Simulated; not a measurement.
## Run report: SnO, single-point calculation

SnO (P4/nmm, 4 atoms in the cell), computed with DFT, r2SCAN, dispersion d4, plane waves, PAW, no spin polarisation.

The structure derives from an entry of the Crystallography Open Database. Figures and captions count atoms from 1; the log counts them from 0 in places.

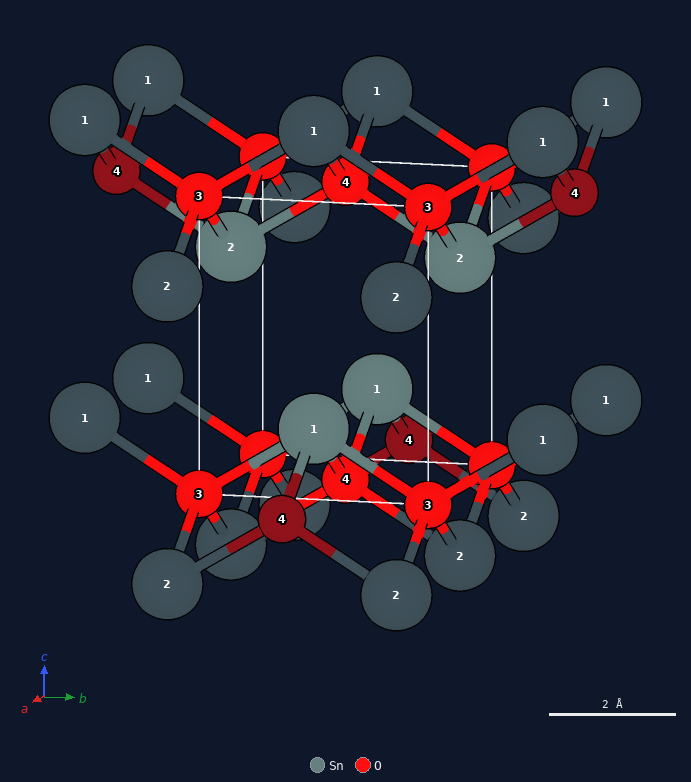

**Figure 1.** The structure as given in the input (ball-and-stick view of the cell of the calculation, seen slightly off an axis; neighbours outside the cell are drawn fainter; atoms are numbered from 1 in the order of the input).

**Input**
```yaml
crystal:
  lattice:
    - [3.8017759537, 0.0, 0.0]
    - [0.0, 3.8017759537, 0.0]
    - [0.0, 0.0, 4.836572322]
  atoms:
    - { symbol: Sn, position: [0.0, 0.5, 0.2368492155] }
    - { symbol: Sn, position: [0.5, 0.0, 0.7631507845] }
    - { symbol: O, position: [0.0, 0.0, 0.0] }
    - { symbol: O, position: [0.5, 0.5, 0.0] }
basis:
  ecutwfc: "800 eV"
  ecutrho_ratio: 4
kpoints:
  mp_grid: { grid: [10, 10, 8] }
hamiltonian:
  xc: r2scan
  dispersion: d4
scf:
  occupations: { method: gaussian, width: 0.05 }
output:
  forces: true
  stress: true
  write_density: true
  write_potential: true
  elf: true
  volumetric_format: npy
```

Run as:
```bash
dft run input.yaml --threads 4 --pin off --max-ram 9216MiB --backend cpu --events-out ev --progress --plain --runs-dir out
```

**Output**
```
Engine: dft, x86_64-unknown-linux-gnu
Pseudopotentials: kind: paw
Pseudopotential: Sn, paw, valence charge 14, recommended cutoff 500 eV (meta_gga), Sn.paw
Pseudopotential: O, paw, valence charge 6, recommended cutoff 500 eV (meta_gga), O.paw
Functional definition: r2SCAN
  parameter k0 = 0.174
  parameter k1 = 0.065
  parameter a1 = 4.9479
  exchange = r2scan_x(k0 = k0, k1 = k1, a1 = a1)
  correlation = r2scan_c
Crystal: 4 atoms, lattice volume = 69.905 Å³
Basis set: ecut = 800 eV, 3631 PW (Γ), exchange–correlation on 144×144×180 points (64 copies of the dense FFT grid, shifted against one another)
Bands: 24, of which v1, the nominal top of the filled ones, is band 20 counted from 1 (19 counted from 0)
Symmetry: 16 space group operations
Space group: P4/nmm (ITA 129), of the structure as read, at distance tolerance 4.1e-5 Å
k-points: 105 of 800
Non-local potential: Sn, projectors of the file, l = 0: 2, l = 1: 2, l = 2: 2, l = 3: 2
Non-local potential: O, projectors of the file, l = 0: 2, l = 1: 2, l = 2: 1
PAW form: soft (Blöchl's): semilocal exchange-correlation on the pseudo side does not see the compensation charge
PAW frozen core: Sn, regenerated for the run's functional (the file was generated under x = pbe(κ = 0.804, μ = 0.2195149727645171), c = pbe(β = 0.06672455060314922))
PAW frozen core: O, regenerated for the run's functional (the file was generated under x = pbe(κ = 0.804, μ = 0.2195149727645171), c = pbe(β = 0.06672455060314922))
PAW one-centre angular grid: Sn, 590 points (default); XC on 249 of its mesh's 2787 points in the sphere
PAW one-centre angular grid: O, 302 points (default); XC on 160 Gauss nodes
Initial density: superposition of atomic densities (neutral atoms: chi_scale 0, normalization atom), corrected by the library's trained network
Initial wavefunctions: pseudopotential atomic-orbital guess
Functional: x = r2scan, c = r2scan; τ floored in thin density (d = 2e-4 eV/Å³)
SCF iter   1: F=—  HF=-13215.008817 eV  |F-HF|=—  |Δ(HF+E_count)|=         —  Δρ=8.28e-3  dr2=4.06e-2  dr2_τ=1.14e-1  ethr=1.77e-3  ⟨swp⟩=6.1  Hψ=12063  notcnv=0
preconditioner: auto → Resta (q_TF=auto, 2.486 Å⁻¹)  ε∞=3.2  [insulator: Δε(μ)=0.171 eV  Ē_g=19.125 eV  σ=0.050 eV  W_gap=0.98  n_scr=18 (ndim 8)  ℏωp=28.1 eV  f_vac=0.018  D(μ)=0.01/eV (n_scr^D=0)  ε∞_Penn≈3.2]
SCF iter   2: F=—  HF=-13215.090308 eV  |F-HF|=—  |Δ(HF+E_count)|=   8.15e-2  Δρ=5.04e-3  dr2=1.00e-2  dr2_τ=7.02e-4  ethr=1.02e-4  ⟨swp⟩=2.1  Hψ=4877  notcnv=0
SCF iter   3: F=—  HF=-13215.090842 eV  |F-HF|=—  |Δ(HF+E_count)|=   5.34e-4  Δρ=1.01e-3  dr2=5.81e-4  dr2_τ=8.82e-5  ethr=2.51e-5  ⟨swp⟩=2.1  Hψ=4532  notcnv=0
SCF iter   4: F=—  HF=-13215.090978 eV  |F-HF|=—  |Δ(HF+E_count)|=   1.36e-4  Δρ=2.73e-4  dr2=4.77e-5  dr2_τ=3.72e-6  ethr=1.45e-6  ⟨swp⟩=2.0  Hψ=3492  notcnv=0
SCF iter   5: F=—  HF=-13215.090992 eV  |F-HF|=—  |Δ(HF+E_count)|=   1.40e-5  Δρ=1.37e-4  dr2=1.40e-5  dr2_τ=8.88e-7  ethr=1.19e-7  ⟨swp⟩=2.0  Hψ=3466  notcnv=0
SCF iter   6: F=—  HF=-13215.090992 eV  |F-HF|=—  |Δ(HF+E_count)|=   8.18e-7  Δρ=3.33e-5  dr2=8.17e-7  dr2_τ=2.20e-8  ethr=3.50e-8  ⟨swp⟩=2.0  Hψ=3321  notcnv=0
SCF iter   7: F=-13215.090992 eV  HF=-13215.090992 eV  |F-HF|=1.86e-8  |Δ(HF+E_count)|=   5.57e-8  Δρ=6.96e-6  dr2=3.45e-8  dr2_τ=1.11e-9  ethr=2.50e-10  ⟨swp⟩=11.7  Hψ=20430  notcnv=0
SCF 1 converged in 7 iterations: F = -13215.090992 eV  dr2 = 3.45e-8
  greatest PAW one-centre occupation: 0.994 electrons in one spin orbital (limit 2), on the Sn atom at site 1 (counted from 0), in its partial waves of l = 2
SCF converged after 7 iterations
Free energy (F): -13215.090992 eV
Harris-Foulkes:  -13215.090992 eV  (|F-HF|=1.86e-8)
Internal energy: -13215.090988 eV  (E = F + TS)
E sigma→0 (E₀):  -13215.090990 eV
Entropy (-TS):   -0.000003 eV (-0.001 meV/atom)
Fermi energy:    10.119248 eV
--- Per-component energies (eV) ---
  E_band       = -212.356344
  E_kinetic    = 726.975832
  E_local      = -2676.790863  (includes V_loc(G=0)·N_el)
  E_nonlocal   = 29.699137
  E_hartree    = 1452.022956
  E_xc         = -896.849491
  E_vxc        = -420.338609  (∫ρ·V_xc dr)
  E_paw        = -8639.171474  (= ΣΔE_a)
  E_vpaw       = -802.313821  (= ΣTr[D̂ρ^β])
  E_aug_tail   = 0.000322  (compensation charges beyond the density's cutoff)
  E_vtau       = 26.366499  (kinetic-family band-sum trace: ∫τ·v_τ [+ j·A + Jᵃ·Aᵃ] dr)
  E_ewald      = -3211.994115
  E_disp       = -0.390051  (pairwise vdW)
  E_core_change = 1.406758  (= ΣΔE_core)
  E_smearing   = -0.000003  (= −TS)
  E_closure    = 0.000000  (closes the sum)
  Σ components = -13215.090992   (vs F -13215.090992, Δ=0.00e0)
--- Forces (eV/Å), atoms counted from 1 ---
  atom   1  Sn     0.00000000     0.00000000    -0.00277439
  atom   2  Sn     0.00000000     0.00000000     0.00277439
  atom   3  O      0.00000000     0.00000000    -0.00000000
  atom   4  O      0.00000000     0.00000000     0.00000000
  max |Σ_I F_I| component: 0.00e0 eV/Å
--- Stress (GPa, compression-positive) ---
       -0.239195       0.000000       0.000000
        0.000000      -0.239195       0.000000
        0.000000       0.000000      -0.200671
  P = ⅓ Tr σ = -0.2264 GPa (-2.264 kbar)
--- Band table (eV; the first three rows and the last of 105) ---
  k-point 0: bands = ["-13.0172", "-12.4575", "-12.4473", "-12.4473", "-12.4145", "-12.3860", "-12.3616", "-12.3577", "-12.3151", "-12.3151", "-11.5842", "-8.8649", "2.0103", "2.9982", "3.2644", "3.2644", "6.1075", "6.4103", "6.4103", "10.0262", "12.4654", "14.6403", "14.8938", "14.8938"]
  k-point 1: bands = ["-13.0148", "-12.4600", "-12.4435", "-12.4435", "-12.4126", "-12.3867", "-12.3614", "-12.3595", "-12.3194", "-12.3194", "-11.5784", "-8.8650", "1.5267", "3.2803", "3.2803", "3.6511", "6.0982", "6.4084", "6.4084", "9.8749", "12.2497", "14.4028", "14.4028", "14.7093"]
  k-point 2: bands = ["-13.0090", "-12.4660", "-12.4329", "-12.4329", "-12.4075", "-12.3882", "-12.3647", "-12.3613", "-12.3312", "-12.3312", "-11.5646", "-8.8651", "0.9370", "3.3194", "3.3194", "4.7429", "6.0758", "6.4033", "6.4033", "9.3300", "11.9962", "13.7474", "13.7474", "14.4934"]
  k-point 104: bands = ["-12.9183", "-12.9183", "-12.4237", "-12.4237", "-12.3919", "-12.3919", "-12.3514", "-12.3514", "-12.3097", "-12.3097", "-9.7548", "-9.7548", "0.6277", "0.6277", "4.0043", "4.0043", "7.0865", "7.0865", "7.1018", "7.1018", "12.4890", "12.4890", "14.4084", "14.4084"]
```

**File rho_z.tsv**
```
# z_ang	rho[e/angstrom^3]
# format = dft-planar-average/11
# lattice	3.801775954	0.000000000	0.000000000
# lattice	0.000000000	3.801775954	0.000000000
# lattice	0.000000000	0.000000000	4.836572322
# sites	4
# site	50	0.000000000	1.900887977	1.145538360
# site	50	1.900887977	0.000000000	3.691033962
# site	8	0.000000000	0.000000000	0.000000000
# site	8	1.900887977	1.900887977	0.000000000
0.000000	1.036505e0
0.107479	1.003272e0
0.214959	9.114186e-1
0.322438	7.858298e-1
0.429918	6.662658e-1
0.537397	5.929122e-1
0.644876	5.878433e-1
0.752356	6.463962e-1
0.859835	7.443428e-1
0.967314	8.460927e-1
1.074794	9.111516e-1
1.182273	9.095617e-1
1.289753	8.350923e-1
1.397232	7.068714e-1
1.504711	5.580314e-1
1.612191	4.195335e-1
1.719670	3.093539e-1
1.827150	2.313564e-1
1.934629	1.804631e-1
2.042108	1.488021e-1
2.149588	1.296176e-1
2.257067	1.185858e-1
2.364546	1.134952e-1
2.472026	1.134952e-1
2.579505	1.185858e-1
2.686985	1.296176e-1
2.794464	1.488021e-1
2.901943	1.804631e-1
3.009423	2.313564e-1
3.116902	3.093539e-1
3.224382	4.195335e-1
3.331861	5.580314e-1
3.439340	7.068714e-1
3.546820	8.350923e-1
3.654299	9.095617e-1
3.761778	9.111516e-1
3.869258	8.460927e-1
3.976737	7.443428e-1
4.084217	6.463962e-1
4.191696	5.878433e-1
4.299175	5.929122e-1
4.406655	6.662658e-1
4.514134	7.858298e-1
4.621614	9.114186e-1
4.729093	1.003272e0
```

**File v_z.tsv**
```
# z_ang	v_es[eV]	v_tot[eV]
# format = dft-planar-average/11
# xc	r2scan
# density_cutoff_ev	3200
# datasets	Sn=:simpson_from_first_knot:soft:shift=0	O=:simpson_from_first_knot:soft:shift=0
# lattice	3.801775954	0.000000000	0.000000000
# lattice	0.000000000	3.801775954	0.000000000
# lattice	0.000000000	0.000000000	4.836572322
# sites	4
# site	50	0.000000000	1.900887977	1.145538360
# site	50	1.900887977	0.000000000	3.691033962
# site	8	0.000000000	0.000000000	0.000000000
# site	8	1.900887977	1.900887977	0.000000000
0.000000	1.186997e0	-1.254968e1
0.107479	1.304298e0	-1.238616e1
0.214959	1.677282e0	-1.187006e1
0.322438	2.308121e0	-1.096693e1
0.429918	3.258610e0	-9.668418e0
0.537397	4.610575e0	-7.956634e0
0.644876	6.159730e0	-6.141830e0
0.752356	7.310150e0	-4.824352e0
0.859835	8.031659e0	-4.000192e0
0.967314	8.644349e0	-3.275916e0
1.074794	9.025387e0	-2.781919e0
1.182273	9.096511e0	-2.500870e0
1.289753	8.870737e0	-2.493444e0
1.397232	8.451168e0	-2.520916e0
1.504711	8.000605e0	-2.413956e0
1.612191	7.705223e0	-2.084228e0
1.719670	7.714264e0	-1.482613e0
1.827150	8.097964e0	-6.641369e-1
1.934629	8.809928e0	3.408725e-1
2.042108	9.689466e0	1.329805e0
2.149588	1.050768e1	2.206735e0
2.257067	1.107410e1	2.858454e0
2.364546	1.133341e1	3.170409e0
2.472026	1.133341e1	3.170409e0
2.579505	1.107410e1	2.858454e0
2.686985	1.050768e1	2.206735e0
2.794464	9.689466e0	1.329805e0
2.901943	8.809928e0	3.408725e-1
3.009423	8.097964e0	-6.641369e-1
3.116902	7.714264e0	-1.482613e0
3.224382	7.705223e0	-2.084228e0
3.331861	8.000605e0	-2.413956e0
3.439340	8.451168e0	-2.520916e0
3.546820	8.870737e0	-2.493444e0
3.654299	9.096511e0	-2.500870e0
3.761778	9.025387e0	-2.781919e0
3.869258	8.644349e0	-3.275916e0
3.976737	8.031659e0	-4.000192e0
4.084217	7.310150e0	-4.824352e0
4.191696	6.159730e0	-6.141830e0
4.299175	4.610575e0	-7.956634e0
4.406655	3.258610e0	-9.668418e0
4.514134	2.308121e0	-1.096693e1
4.621614	1.677282e0	-1.187006e1
4.729093	1.304298e0	-1.238616e1
```

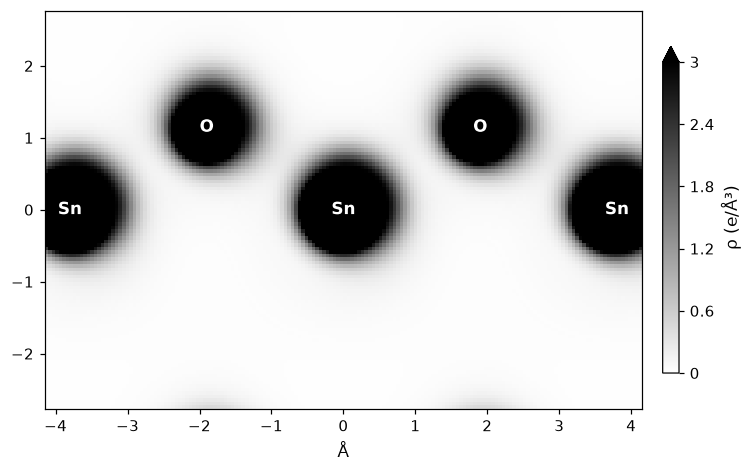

**Figure 2.** Valence pseudo-density on the (100) plane of the conventional cell. Sn–O (2.22 Å): ρ is about 0.47 e/Å³ halfway. Away from the nuclei the density in this plane falls to 0.02 e/Å³ at its lowest. Core electrons are frozen (PAW), so the fields are smoothed inside the atomic spheres.

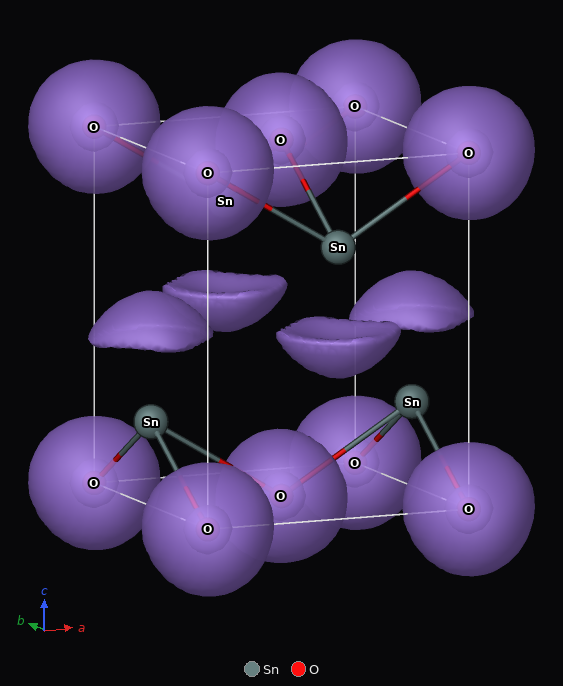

**Figure 3.** Isosurface of the ELF at 0.65 (purple), seen slightly off an axis. Only the valence region is drawn (cores and ρ < 0.01 e/Å³ removed). Sticks mark near contacts. The outline is the cell set on symmetry axes. Values along the shortest contacts: Sn–O (2.22 Å): the ELF is about 0.20 at the midpoint.

**Key numbers**

| quantity | value |
| --- | --- |
| outcome | converged |
| space group (tolerance 0.01 Å) | P4/nmm (129) |
| electrons treated | 40 |
| free energy | −13215.0910 eV |
| Fermi energy | 10.119 eV |
| pressure | −0.23 GPa |
| largest force (length of the vector) | 0.003 eV/Å |
| hardware | 4 threads of Intel Xeon @ 2.50GHz (Skylake/Cascade Lake), 32 GiB of memory available, shared host |
| wall time | 13 s (CPU time 49 s) |
| peak memory | 0.91 GiB |

**Notes**

Settings chosen away from the usual ones: basis.ecutwfc = "800 eV", hamiltonian.dispersion = "d4".
